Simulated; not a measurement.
## The (110) face of CsCl-type BaZn (8-atom slab): surface electronic structure

Wanted: the bands by layer, the work function or ionisation potential, and valence spectra of the (110) face of CsCl-type BaZn (8-atom slab).

Method: DFT, PBEsol, plane-wave PAW, default files, scalar-relativistic, in the first sound run; inputs show where later runs differ.

### 1. The starting structure

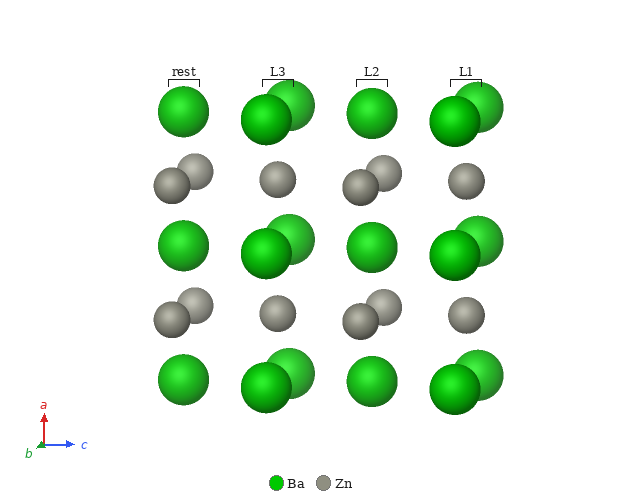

The starting structure, seen from the side, with the c axis across the page (barium green, zinc grey). 2×1×1 cells are drawn. Some periodic images of atoms are drawn too.

The cell holds 8 atoms: 4 Ba and 4 Zn. Its edges and angles: a = 4.079 Å, b = 5.768 Å, c = 22.652 Å, α = 90.0°, β = 90.0°, γ = 90.0°. It derives from BaZn. How the cell was made: stoichiometric; both faces alike. Regions: L1, 2 atoms (1 Ba and 1 Zn); L2, 2 atoms (1 Ba and 1 Zn); L3, 2 atoms (1 Ba and 1 Zn); rest, 2 atoms (1 Ba and 1 Zn). Vacuum lies along c.

### 2. Relaxing the atoms

The cut or typed positions aren't at rest, and spectra shift with geometry, so the relaxation comes first. 4 atoms are held to stand for the bulk.

input.yaml

```yaml
crystal:
  lattice:
    - [4.07851334, 0.0, 0.0]
    - [0.0, 5.7678888797, 0.0]
    - [0.0, 0.0, 22.6518333196]
  atoms:
    - { symbol: Ba, position: [1.0, 0.0, 0.69097424] }
    - { symbol: Zn, position: [0.5, 0.5, 0.69097424] }
    - { symbol: Ba, position: [1.0, 0.5, 0.56365808] }
    - { symbol: Zn, position: [0.5, 0.0, 0.56365808] }
    - { symbol: Ba, position: [1.0, 0.0, 0.43634192] }
    - { symbol: Zn, position: [0.5, 0.5, 0.43634192] }
    - { symbol: Ba, position: [1.0, 0.5, 0.30902576] }
    - { symbol: Zn, position: [0.5, 0.0, 0.30902576] }
kpoints:
  mp_grid: { grid: [8, 6, 1] }
scf:
  occupations: { method: fermi_dirac, width: 0.05 }
  n_extra_bands: 8
hamiltonian:
  xc: pbesol
  pseudopotentials: { kind: paw }
output:
  forces: true
  write_potential: true
  volumetric_format: []
relax:
  f_tol: 0.03
  max_steps: 45
  constraints: [{ sites: [2, 3, 4, 5] }]
```

Command:

```
$ dft run input.yaml --threads 4 --pin off --max-ram 12288MiB --backend cpu --events-out ev --progress --plain --runs-dir out
```

Numbers of over 12 decimals in the logs are rounded to 6 here.

The log of the run:

```text
scf.n_extra_bands = 8 over 44 filled bands (N_el = 88.0): the run solves 52 bands
Engine: dft, x86_64-unknown-linux-gnu
Pseudopotentials: kind: paw
Pseudopotential: Ba, paw, valence charge 10, recommended cutoff 420 eV (normal), Ba.paw
Pseudopotential: Zn, paw, valence charge 12, recommended cutoff 420 eV (normal), Zn.paw
Functional definition: PBEsol
  exchange = pbesol_x
  correlation = pbesol_c
Crystal: 8 atoms, lattice volume = 532.871 Å³
Basis set: ecut = 420 eV, 10413 PW (Γ), exchange–correlation on 60×80×320 points (8 copies of the dense FFT grid, shifted against one another)
Bands: 52, of which v1, the nominal top of the filled ones, is band 44 counted from 1 (43 counted from 0)
Symmetry: 8 space group operations
Space group: Pmma (ITA 51), of the structure as read, at distance tolerance 8.1e-5 Å
k-points: 20 of 48
Non-local potential: Ba, projectors of the file, l = 0: 3, l = 1: 2, l = 2: 2, l = 3: 2
Non-local potential: Zn, projectors of the file, l = 0: 2, l = 1: 2, l = 2: 3, l = 3: 1
PAW form: soft (Blöchl's): semilocal exchange-correlation on the pseudo side does not see the compensation charge
PAW frozen core: Ba, regenerated for the run's functional, and the local potential with it (the file was generated under x = pbe(κ = 0.804, μ = 0.219515), c = pbe(β = 0.066725))
PAW frozen core: Zn, regenerated for the run's functional, and the local potential with it (the file was generated under x = pbe(κ = 0.804, μ = 0.219515), c = pbe(β = 0.066725))
PAW one-centre angular grid: Ba, 194 points (default); XC on 64 Gauss nodes
PAW one-centre angular grid: Zn, 590 points (default); XC on 64 Gauss nodes
Initial density: superposition of atomic densities (neutral atoms: chi_scale 0, normalization atom), corrected by the library's trained network
Initial wavefunctions: pseudopotential atomic-orbital guess
Functional: x = pbesol(κ = 0.804, μ = 0.123457), c = pbesol(β = 0.046)
SCF iter   1: F=—  HF=-36573.499772 eV  |F-HF|=—  |Δ(HF+E_count)|=         —  Δρ=1.92e-3  dr2=3.72e-2  ethr=1.77e-3  ⟨swp⟩=14.9  Hψ=6936  notcnv=0
preconditioner: auto → LDOS  [metal: Δε(μ)=0.029 eV  Ē_g=8.909 eV  σ=0.050 eV  W_gap=0.14  n_scr=78 (ndim 8)  ℏωp=14.4 eV  f_vac=0.431  D(μ)=9.31/eV (n_scr^D=48)  β→1.0]
SCF iter   2: F=—  HF=-36573.510548 eV  |F-HF|=—  |Δ(HF+E_count)|=   1.08e-2  Δρ=2.98e-3  dr2=3.08e-2  ethr=4.22e-5  ⟨swp⟩=2.6  Hψ=2079  notcnv=0
SCF iter   3: F=—  HF=-36573.501010 eV  |F-HF|=—  |Δ(HF+E_count)|=   9.54e-3  Δρ=1.48e-3  dr2=7.93e-3  ethr=3.50e-5  ⟨swp⟩=2.1  Hψ=1760  notcnv=0
SCF iter   4: F=—  HF=-36573.497510 eV  |F-HF|=—  |Δ(HF+E_count)|=   3.50e-3  Δρ=2.91e-4  dr2=9.97e-4  ethr=9.01e-6  ⟨swp⟩=2.0  Hψ=1620  notcnv=0
SCF iter   5: F=—  HF=-36573.497337 eV  |F-HF|=—  |Δ(HF+E_count)|=   1.74e-4  Δρ=6.53e-5  dr2=6.96e-5  ethr=1.13e-6  ⟨swp⟩=2.0  Hψ=1605  notcnv=0
SCF iter   6: F=-36573.497334 eV  HF=-36573.497336 eV  |F-HF|=1.69e-6  |Δ(HF+E_count)|=   5.61e-7  Δρ=2.21e-5  dr2=5.28e-6  ethr=2.56e-8  ⟨swp⟩=13.1  Hψ=10605  notcnv=0
SCF 1 converged in 6 iterations: F = -36573.497334 eV  dr2 = 5.28e-6
  greatest PAW one-centre occupation: 0.983 electrons in one spin orbital (limit 2), on the Zn atom at site 7 (counted from 0), in its partial waves of l = 2
relax step   1: F+E_penalty+E_count = -36573.49733425 eV  Δ(F+E_penalty+E_count) = +0.000e0 eV  max|allowed force component| = 3.243e-1 eV/Å  Δτ_max = 0.0000 Å  (6 SCF iters, dr2 threshold 2.25e-5 eV, accepted)
Initial density: handed on by an earlier stage of this run
Initial wavefunctions: those handed on with the density
iter 1 solved again at ethr=1.55e-4 eV; its pass at ethr=3.10e-3 eV (dr2=1.37e-1 eV) is discarded
SCF iter   1: F=—  HF=-36573.608896 eV  |F-HF|=—  |Δ(HF+E_count)|=         —  Δρ=1.77e-3  dr2=1.41e-1  ethr=1.55e-4  ⟨swp⟩=1.4  Hψ=3699  notcnv=0
preconditioner: auto → LDOS  [metal: Δε(μ)=0.009 eV  Ē_g=8.974 eV  σ=0.050 eV  W_gap=0.04  n_scr=78 (ndim 8)  ℏωp=14.4 eV  f_vac=0.444  D(μ)=9.06/eV (n_scr^D=44)  β→1.0]
SCF iter   2: F=—  HF=-36573.595941 eV  |F-HF|=—  |Δ(HF+E_count)|=   1.30e-2  Δρ=1.27e-3  dr2=1.20e-2  ethr=1.55e-4  ⟨swp⟩=4.0  Hψ=1995  notcnv=0  defer=2
SCF iter   3: F=—  HF=-36573.603427 eV  |F-HF|=—  |Δ(HF+E_count)|=   7.49e-3  Δρ=2.33e-3  dr2=1.81e-2  ethr=1.37e-5  ⟨swp⟩=2.0  Hψ=1759  notcnv=0
SCF iter   4: F=—  HF=-36573.594850 eV  |F-HF|=—  |Δ(HF+E_count)|=   8.58e-3  Δρ=4.32e-4  dr2=9.21e-4  ethr=1.37e-5  ⟨swp⟩=2.0  Hψ=1821  notcnv=0
SCF iter   5: F=—  HF=-36573.594533 eV  |F-HF|=—  |Δ(HF+E_count)|=   3.17e-4  Δρ=5.32e-5  dr2=2.56e-5  ethr=1.05e-6  ⟨swp⟩=2.0  Hψ=1612  notcnv=0
SCF iter   6: F=-36573.594541 eV  HF=-36573.594541 eV  |F-HF|=5.76e-8  |Δ(HF+E_count)|=   8.40e-6  Δρ=1.29e-5  dr2=2.03e-6  ethr=7.47e-9  ⟨swp⟩=12.6  Hψ=10767  notcnv=0
SCF 2 converged in 6 iterations: F = -36573.594541 eV  dr2 = 2.03e-6
relax step   2: F+E_penalty+E_count = -36573.59454089 eV  Δ(F+E_penalty+E_count) = -9.721e-2 eV  max|allowed force component| = 2.089e-1 eV/Å  Δτ_max = 0.1547 Å  (6 SCF iters, dr2 threshold 6.57e-6 eV, accepted)
SCF iter   1: F=—  HF=-36573.638057 eV  |F-HF|=—  |Δ(HF+E_count)|=         —  Δρ=1.32e-3  dr2=7.86e-2  ethr=8.15e-4  ⟨swp⟩=4.5  Hψ=2407  notcnv=0
preconditioner: auto → LDOS  [metal: Δε(μ)=0.004 eV  Ē_g=8.989 eV  σ=0.050 eV  W_gap=0.02  n_scr=78 (ndim 8)  ℏωp=14.4 eV  f_vac=0.451  D(μ)=8.57/eV (n_scr^D=40)  β→1.0]
SCF iter   2: F=—  HF=-36573.631733 eV  |F-HF|=—  |Δ(HF+E_count)|=   6.32e-3  Δρ=8.89e-4  dr2=5.12e-3  ethr=8.93e-5  ⟨swp⟩=3.2  Hψ=1986  notcnv=0
SCF iter   3: F=—  HF=-36573.635712 eV  |F-HF|=—  |Δ(HF+E_count)|=   3.98e-3  Δρ=1.69e-3  dr2=9.50e-3  ethr=5.82e-6  ⟨swp⟩=2.1  Hψ=1866  notcnv=0
SCF iter   4: F=—  HF=-36573.631175 eV  |F-HF|=—  |Δ(HF+E_count)|=   4.54e-3  Δρ=2.68e-4  dr2=3.32e-4  ethr=5.82e-6  ⟨swp⟩=2.0  Hψ=1599  notcnv=0
SCF iter   5: F=—  HF=-36573.631067 eV  |F-HF|=—  |Δ(HF+E_count)|=   1.08e-4  Δρ=3.79e-5  dr2=1.28e-5  ethr=3.78e-7  ⟨swp⟩=2.0  Hψ=1950  notcnv=0
SCF iter   6: F=-36573.631070 eV  HF=-36573.631070 eV  |F-HF|=1.59e-8  |Δ(HF+E_count)|=   2.78e-6  Δρ=8.77e-6  dr2=9.43e-7  ethr=3.10e-9  ⟨swp⟩=12.2  Hψ=10385  notcnv=0
SCF 3 converged in 6 iterations: F = -36573.631070 eV  dr2 = 9.43e-7
relax step   3: F+E_penalty+E_count = -36573.63107016 eV  Δ(F+E_penalty+E_count) = -3.653e-2 eV  max|allowed force component| = 8.361e-2 eV/Å  Δτ_max = 0.1106 Å  (6 SCF iters, dr2 threshold 2.73e-6 eV, accepted)
[...]
relax step   4: F+E_penalty+E_count = -36573.63572564 eV  Δ(F+E_penalty+E_count) = -4.655e-3 eV  max|allowed force component| = 2.193e-2 eV/Å  Δτ_max = 0.0697 Å  (6 SCF iters, dr2 threshold 1.12e-6 eV, accepted)
iter 1 solved again at ethr=5.63e-10 eV; its pass at ethr=3.10e-3 eV (dr2=4.95e-7 eV) is discarded
SCF iter   1: F=—  HF=-36573.635735 eV  |F-HF|=—  |Δ(HF+E_count)|=         —  Δρ=7.11e-6  dr2=4.95e-7  ethr=5.63e-10  ⟨swp⟩=1.0  Hψ=2560  notcnv=0
preconditioner: auto → LDOS  [metal: Δε(μ)=0.010 eV  Ē_g=8.988 eV  σ=0.050 eV  W_gap=0.05  n_scr=78 (ndim 8)  ℏωp=14.4 eV  f_vac=0.455  D(μ)=8.34/eV (n_scr^D=40)  β→1.0]
SCF iter   2: F=—  HF=-36573.635726 eV  |F-HF|=—  |Δ(HF+E_count)|=   8.85e-6  Δρ=5.66e-6  dr2=1.60e-7  ethr=5.63e-10  ⟨swp⟩=2.0  Hψ=1611  notcnv=0
SCF iter   3: F=—  HF=-36573.635726 eV  |F-HF|=—  |Δ(HF+E_count)|=   1.17e-7  Δρ=8.77e-6  dr2=2.85e-7  ethr=1.14e-10  ⟨swp⟩=10.2  Hψ=7752  notcnv=0
SCF iter   4: F=-36573.635726 eV  HF=-36573.635726 eV  |F-HF|=5.14e-9  |Δ(HF+E_count)|=   1.22e-7  Δρ=8.42e-7  dr2=6.69e-9  ethr=1.14e-10  ⟨swp⟩=8.0  Hψ=7736  notcnv=0
SCF 5 converged in 4 iterations: F = -36573.635726 eV  dr2 = 6.69e-9
relax step   5: F+E_penalty+E_count = -36573.63572584 eV  Δ(F+E_penalty+E_count) = -2.027e-7 eV  max|allowed force component| = 2.199e-2 eV/Å  Δτ_max = 0.0000 Å  (4 SCF iters, accepted)
NSCF: frozen V_eff on 20 k-points
the band table was solved once a step of the walk had ended and its energy, with any forces and stress, was formed, with the checks that follow a solve (4603 applications of the Hamiltonian). They found nothing against the state; the energy, forces and stress were not computed again (output.eigenvalues in the input reference)
WARN: The output density's exchange-correlation potential varies sharply where the density is thin. Do not read a vacuum level from v_tot or v_xc, or from such a field of the output density. On a cell that repeats whose density bears no net charge and no dipole along the vacuum's axis use v_es (v_loc + v_h of the components); under efield.dipole_correction with no amplitude use v_es + v_field, which holds any externa [...]
SCF converged after 4 iterations
Free energy (F): -36573.635726 eV
Harris-Foulkes:  -36573.635726 eV  (|F-HF|=5.14e-9)
Internal energy: -36573.568669 eV  (E = F + TS)
E sigma→0 (E₀):  -36573.602197 eV
Entropy (-TS):   -0.067057 eV (-8.382 meV/atom)
Fermi energy:    2.705975 eV
--- Per-component energies (eV) ---
  E_band       = -628.126679
  E_kinetic    = 1192.914387
  E_local      = -40154.149806  (includes V_loc(G=0)·N_el)
  E_nonlocal   = 2682.022164
  E_hartree    = 19053.775934
  E_xc         = -1204.664318
  E_vxc        = -744.611708  (∫ρ·V_xc dr)
  E_paw        = -27713.100461  (= ΣΔE_a)
  E_vpaw       = -1711.839836  (= ΣTr[D̂ρ^β])
  E_aug_tail   = -0.001452  (compensation charges beyond the density's cutoff)
  E_ewald      = 9565.839729
  E_core_change = 3.795152  (= ΣΔE_core)
  E_smearing   = -0.067057  (= −TS)
  E_closure    = 0.000000  (closes the sum)
  Σ components = -36573.635726   (vs F -36573.635726, Δ=0.00e0)
--- Forces (eV/Å), atoms counted from 1 ---
  atom   1  Ba     0.00000000     0.00000000    -0.00383511
  atom   2  Zn     0.00000000     0.00000000     0.02198518
  atom   3  Ba     0.00000000     0.00000000    -0.21635826
  atom   4  Zn     0.00000000     0.00000000     0.11547240
  atom   5  Ba     0.00000000     0.00000000     0.21635826
  atom   6  Zn     0.00000000     0.00000000    -0.11547240
  atom   7  Ba     0.00000000     0.00000000     0.00383511
  atom   8  Zn     0.00000000     0.00000000    -0.02198518
  max |Σ_I F_I| component: 3.47e-17 eV/Å
--- Band table (eV; the first three rows and the last of 20) ---
  k-point 0: bands = [... 40 lower, 2.2868, 2.4858, 2.9758, 3.0167, 3.0861, 3.1697, 3.4621, 3.5368, ... 4 higher]
  k-point 1: bands = [... 40 lower, 1.8405, 2.1204, 2.5776, 2.9632, 3.2897, 3.4108, 3.4826, 3.5637, ... 4 higher]
  k-point 2: bands = [... 40 lower, 1.1892, 1.6778, 1.8825, 2.6432, 3.3396, 3.5382, 3.7436, 3.7523, ... 4 higher]
  k-point 19: bands = [... 40 lower, 2.3588, 2.3588, 2.7687, 2.7687, 3.1369, 3.1369, 3.7832, 3.7832, ... 4 higher]
--- Relaxed structure (5 steps of the walk, 5 accepted, 0 SCFs on fresh bases) ---
  F+E_penalty+E_count = -36573.63572584 eV   max|allowed force component| = 2.199e-2 eV/Å
  atoms:
    - { symbol: Ba, position: [1.0, 0, 0.684582] }
    - { symbol: Zn, position: [0.5, 0.5, 0.676184] }
    - { symbol: Ba, position: [1.0, 0.5, 0.56365808] }
    - { symbol: Zn, position: [0.5, 0.0, 0.56365808] }
    - { symbol: Ba, position: [1.0, 0.0, 0.43634192] }
    - { symbol: Zn, position: [0.5, 0.5, 0.43634192] }
    - { symbol: Ba, position: [1.0, 0.5, 0.315418] }
    - { symbol: Zn, position: [0.5, 0.0, 0.323816] }
```

Wall time 23 s (4 threads of Intel Xeon 6975P-C (Granite Rapids), shared host); peak memory 1.4 GiB; 89 s of CPU time.

Relaxation path:

| step | energy less that of the first step (eV) | largest force component (eV/Å) |
| --- | --- | --- |
| 1 | 0.0000 | 0.3243 |
| 2 | -0.0972 | 0.2089 |
| 3 | -0.1337 | 0.0836 |
| 4 | -0.1384 | 0.0219 |
| 5 | -0.1384 | 0.0220 |

Forces are held to the 8 operations that the run works with; a distortion that breaks them can't arise in this run.

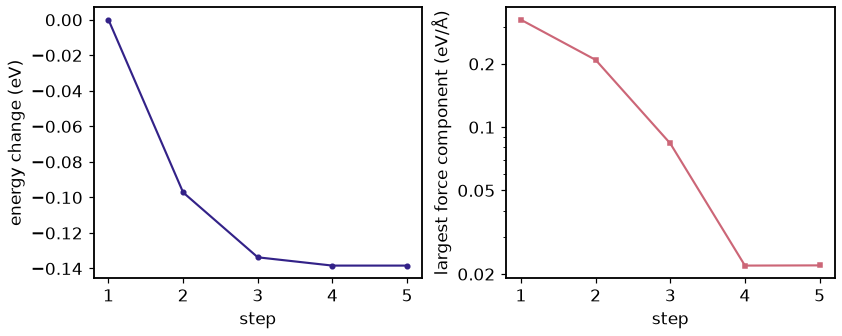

Energy and largest force along the relaxation.

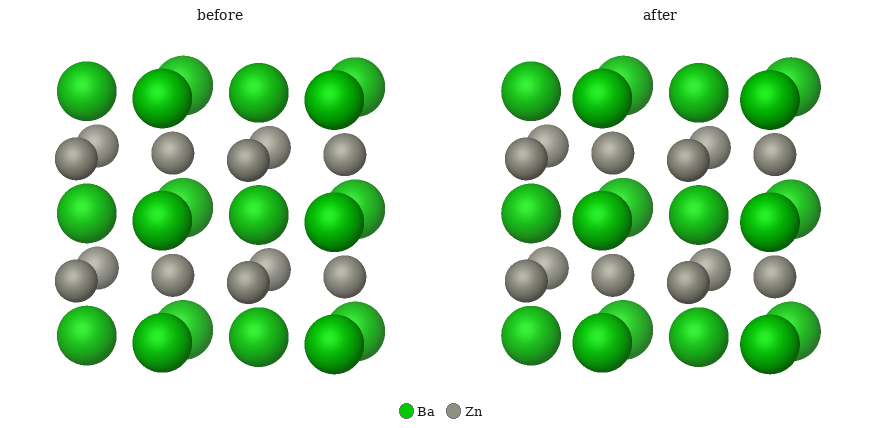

Before and after, at one scale.

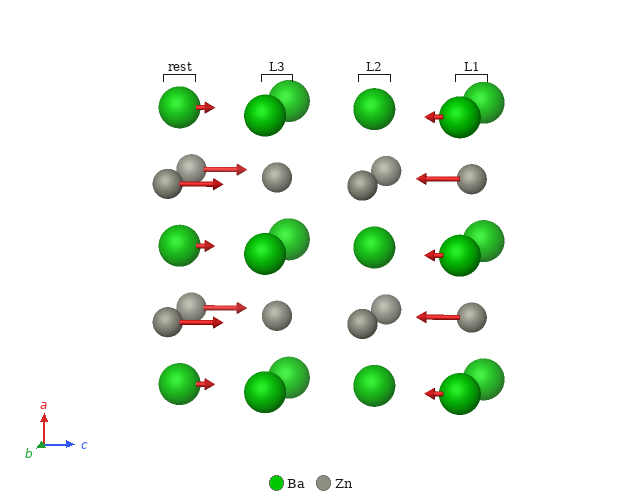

Displacements in the relaxation, exaggerated; the longest in the cell stands for 0.34 Å. 2×1×1 cells are drawn. Some periodic images of atoms are drawn too.

The atoms that moved most (Å):

| atom | dx | dy | dz | length |
| --- | --- | --- | --- | --- |
| Zn2 | 0.000 | 0.000 | -0.335 | 0.335 |
| Zn8 | 0.000 | 0.000 | 0.335 | 0.335 |
| Ba7 | 0.000 | 0.000 | 0.145 | 0.145 |
| Ba1 | 0.000 | 0.000 | -0.145 | 0.145 |

Final coordinates:

```cif
data_structure
_symmetry_space_group_name_H-M 'P 1'
_symmetry_Int_Tables_number 1
_cell_length_a 4.0785
_cell_length_b 5.7679
_cell_length_c 22.6518
_cell_angle_alpha 90.000
_cell_angle_beta 90.000
_cell_angle_gamma 90.000
_cell_volume 532.87
loop_
_atom_site_label
_atom_site_type_symbol
_atom_site_fract_x
_atom_site_fract_y
_atom_site_fract_z
_atom_site_occupancy
Ba1 Ba 0.00000 0.00000 0.68458 1
Zn2 Zn 0.50000 0.50000 0.67618 1
Ba3 Ba 0.00000 0.50000 0.56366 1
Zn4 Zn 0.50000 0.00000 0.56366 1
Ba5 Ba 0.00000 0.00000 0.43634 1
Zn6 Zn 0.50000 0.50000 0.43634 1
Ba7 Ba 0.00000 0.50000 0.31542 1
Zn8 Zn 0.50000 0.00000 0.32382 1
```

Numbers from this step:

```yaml
free_energy: -36573.6357 eV
energy_at_zero_smearing: -36573.6022 eV
smearing_term_ts: 0.06706 eV
fermi_energy: 2.706 eV
symmetry_operations: 8
work_function_upper_face: 2.644 eV
work_function_lower_face: 2.644 eV
```

The relaxation ends 17 meV an atom lower, with a largest force component of 0.022 eV/Å on the free atoms.

[end of part 1 of 4]

[Logs are printed without paths, hosts, clocks, repeated set-up lines and the standing remarks that a program may print on its own settings, such as how far it seeks lower states.]

[Hosts, paths, dates, database ids (printed as entryN), source tags and the programs' standing remarks are cut or masked in the printed files.]

[Maps of the electrostatic potential energy from the program leave out the sawtooth potential of an applied field or a dipole correction, so their vacuum need not be flat; work functions include it.]
